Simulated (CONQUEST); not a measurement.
Band-structure run, with input and output: Lu

The run: band-structure run of Lu (Im-3m, 2 atoms in the cell). Method and program: Kohn-Sham DFT of a periodic cell, OLYP, PseudoDojo NC PBE, no spin polarisation (CONQUEST 1.3).

The structure derives from a Materials Project entry.

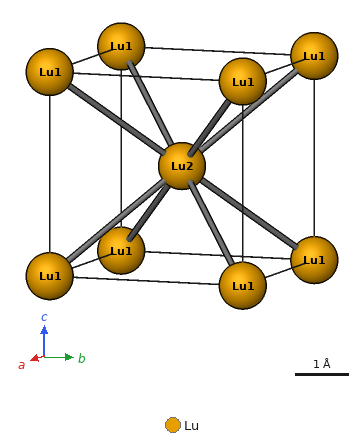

Figure 1. The input geometry (ball-and-stick view of the cell of the calculation, seen slightly off an axis; atoms are numbered from 1 in the order of the input).

### Input
```
IO.Title Lu
IO.Coordinates coords.dat
IO.FractionalAtomicCoords T
IO.Iprint 2
IO.Iprint_init 1
General.NumberOfSpecies 1
General.PseudopotentialType hamann
General.FunctionalType -110131
General.DifferentFunctional T
AtomMove.TypeOfRun static
AtomMove.FullStress T
Grid.GridCutoff 120
DM.SolutionMethod diagon
Diag.MPMesh F
Diag.kT 0.00183747
minE.SCTolerance 1e-6
SC.MaxIters 100
minE.SelfConsistent F
General.LoadRho T
Diag.KspaceLines T
Diag.NumKptLines 6
Diag.NumKpts 10
IO.writeDOS T
%block ChemicalSpeciesLabel
1 174.970 Lu
%endblock
%block Diag.KpointLines
0.000000 0.000000 0.000000
0.000000 0.500000 0.000000
0.000000 0.500000 0.000000
0.500000 0.500000 0.000000
0.500000 0.500000 0.000000
0.000000 0.000000 0.000000
0.000000 0.000000 0.000000
0.500000 0.500000 0.500000
0.500000 0.500000 0.500000
0.000000 0.500000 0.000000
0.500000 0.500000 0.000000
0.500000 0.500000 0.500000
%endblock
```

Launched with:
```bash
Conquest (self-consistent run, then this one in the same folder)
```

### Log
```
Simulation cell dimensions:     7.3855 a0 x     7.3855 a0 x     7.3855 a0

      Atomic coordinates (a0)
         Atom         X         Y         Z  Species
            1    0.0000    0.0000    0.0000        1
            2    3.6927    3.6927    3.6927        1
    Using
        This calculation includes non-local pseudopotentials,
         with a maximum core radius of      9.02684318

    Job title: Lu
    Job to be run: static calculation

    Ground state search:
      Support functions represented with PAO basis
      1:1 PAO to SF mapping
      Non-spin-polarised electrons
      Solving for the K matrix using diagonalisation
      Using Fermi-Dirac smearing

    Integration grid size:     40 x   40 x   40

    Integration grid spacing:  0.185 a0 x 0.185 a0 x 0.185 a0

    Number of species:  1
    --------------------------------------------------------
    |   #  mass (au)  Charge (e)  SF Rad (a0)  NSF  Label  |
    --------------------------------------------------------
    |   1    174.970      11.000        9.232   10  Lu     |
    --------------------------------------------------------

    LibXC version:  6. 2. 2
    Using the GGA functional Handy & Cohen OPTX 01
    Using the GGA functional Lee, Yang & Parr

           radial cut-off to be used is taken to be max PAO cut-off radius for this species:    9.026843

           greatest ang. mom. for making density from PAOs:  2
    Minimum blocs/proc is     1000. Maximum blocs/proc is     1000
    set_atom_dens: In set_atomic_density, electrons :      22.000000000000
 matrix_size & matrix_size_padH =           20          20

    Screened ion int: energy:     -61.921055180076 Ha

          Harris-Foulkes Energy            :       -93.717880324377461 Ha
          GroundState Energy (E-(1/2)TS)   :       -93.718459171414182 Ha
          Free Energy (E-TS)               :       -93.719038018450888 Ha
          DFT Total Energy                 :       -93.697744125364935 Ha
          Total number of electrons        :        22.000070857004083
      | Number of electrons      =        22.000071
      |* band energy as 2Tr[K.H] =       -24.630094530705016 Ha
      |  screened ion-ion energy =       -61.921055180075854 Ha
      |  Ha correction           =         0.216957361415347 Ha
      |  XC correction           =        -7.383687975011941 Ha
      | GS Energy as E-(1/2)TS   =       -93.718459171414182 Ha
      | Free Energy as E-TS      =       -93.719038018450888 Ha
      |* Harris-Foulkes energy   =       -93.717880324377461 Ha
      |* DFT total energy        =       -93.697744125364935 Ha
      |  estimated accuracy      =        -0.020136199012526 Ha
    get_E_and_F: Change in energy during last step of electronic optimisation:  0.00000E+00

    BIBLIOGRAPHY: Please consider citing the following references in the conquest.bib file

    CONQUEST:         Bowler2002pt, Miyazaki2004, Nakata2020
    Basis:            Bowler2019
    DM:               Bowler:2006xr
    Pseudopotentials: Hamann2013, Bowler2019
    XC references from LibXC:
      C. Lee, W. Yang, and R. G. Parr.,  Phys. Rev. B 37, 785 (1988)

    Warnings written to file Conquest_warnings; please check
```

### Results in brief

- outcome: converged
- space group (tolerance 0.01 Å): Im-3m (229)
- electrons treated: 22
- Fermi energy of the self-consistent step: −4.649 eV
- gap on the band path: 0.00 eV
- hardware: 1 thread of Intel Xeon (Sapphire Rapids), 64 GiB of memory available, shared host
- wall time: 2.8 s
- peak memory: 0.24 GiB

### Remarks

Further notes kept with the run: read_and_write: Functional in input file differs to pseudopotential but proceeding: -110131 101. Points of doubt noted for this run: potential of other functional; small atomic basis.
